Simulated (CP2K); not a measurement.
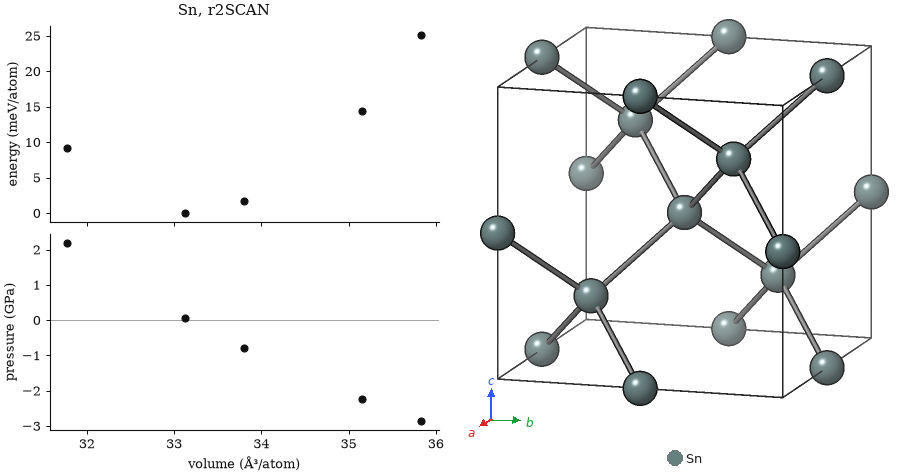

Plotted: energy and pressure against volume for Sn, space group Fd-3m (No. 227). The conventional cell is drawn beside the plot.

The given structure:
```yaml
crystal:
  lattice:
    - [4.57264, 0.00000, 0.00000]
    - [2.28632, 3.96002, 0.00000]
    - [2.28632, 1.32001, 3.73354]
  atoms:
    - { symbol: Sn, position: [0.75000, 0.75000, 0.75000] }
    - { symbol: Sn, position: [0.50000, 0.50000, 0.50000] }
```

How it was computed, with CP2K 2026.2: DFT in Gaussian orbitals with a plane-wave density, no spin polarisation; energies at scaled volumes of the given cell, shape and fractions fixed, counted from the fit's minimum, third-order Birch-Murnaghan fit. Level: r2SCAN.

k mesh 7×7×7; occupations Fermi–Dirac; smearing width 0.01 eV; potentials GTH SCAN with UZH TZVP basis; density cutoff 9184 eV; program settings ngrids 4, basis sets Sn TZVP-MOLOPT-SCAN-GTH-q4, cutoff ry 675 Ry, rel cutoff ry 60 Ry.

The points at volume 32.45 Å³/atom and 34.48 Å³/atom are left out of the plot. What values does the calculation give there?

```tsv
volume (Å³/atom)	energy (meV/atom)	pressure (GPa)
32.45	2.30	1.06
34.48	6.41	-1.52
```

Timing: the r2SCAN equation of state behind this (2 atoms in its input) took 3.7 min of wall time on one thread of Arm Neoverse V2. The host was shared, so the time is rough.
